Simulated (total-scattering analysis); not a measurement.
# Thermal motion in the diamond-type solid solution Ge₀.₉₂Si₀.₀₈

512 atoms of the diamond-type solid solution Ge₀.₉₂Si₀.₀₈ were heated step by step at zero pressure. The method: classical molecular dynamics, Tersoff potential (Tersoff, Phys. Rev. B 39, 5566 (1989)). On the left stands the X-ray G(r) at three temperatures, each an average over 5.2 ps, on the right the mean square displacement along one direction. The run at 3470 K is left out, neither a sound crystal nor a full liquid.

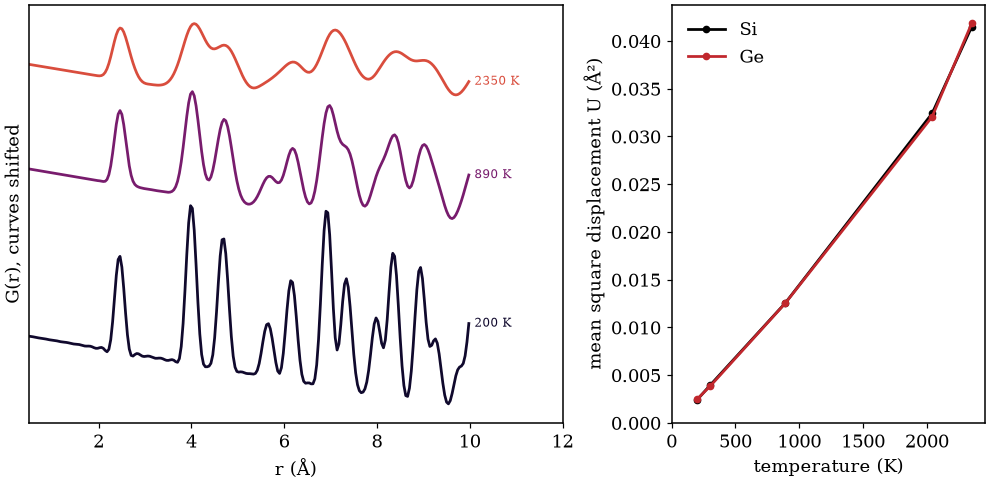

The peaks of G(r) are the distances between atoms; small ripples between them can come from the limited range of Q. Heating makes them wider and lower, since every atom swings further: U of Ge grows from 0.0025 Å² at 200 K to 0.042 Å² at 2350 K. Over that range T rises 11.8-fold and U between 16.8-fold (Ge) and 17.1-fold (Si), more than in proportion, since the vibrations aren't quite harmonic. The motion is classical, so U goes to zero with the temperature; real atoms keep their zero-point motion. None of the runs shown melted in its few picoseconds. A small perfect crystal without a surface can be heated well beyond its melting point before it melts.

Unless a measurement is named, the values are calculated.

Run time: 41 s on 1 thread of Arm Neoverse V2, shared host (LAMMPS, dynamics of 58500 steps in all, Si5Ge59, 512 atoms).
